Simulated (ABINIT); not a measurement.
# Band structure of SrHfO₃

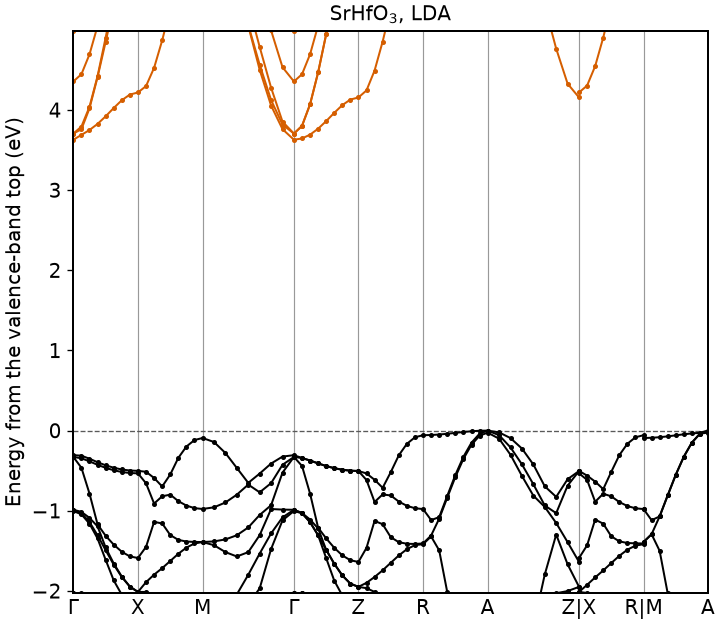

SrHfO₃, tetragonal, space group P4mm (No. 99), a = 4.138 Å and c = 4.147 Å. The plot shows bands taken from an LDA calculation by ABINIT (a plane-wave cutoff of 980 eV). Dots are the computed points. Zero is the top of the valence band.

On the lines shown, the highest filled state is at A, the lowest empty one at Γ. That makes an indirect gap of 3.63 eV. Vertical transitions start at 3.93 eV, at Γ. LDA as a rule gives too small a gap, so the measured one is probably larger. The run leaves out spin–orbit coupling, which for Hf splits and shifts bands noticeably. The run says nothing on whether this crystal structure is the stable one.

Measured cost of this study's runs, whether or not they are used above (ABINIT, LDA, SrHfO3, 5 atoms, cutoff 36 Ha), all on 4 MPI ranks of Arm Neoverse V1, shared host:

| run | k-mesh | wall time |
| --- | --- | --- |
| SCF | 6×6×6 | 78 s |
| bands | – | 62 s |

Each time is that of one step. Some steps read the files of earlier runs, which need not all be listed here.
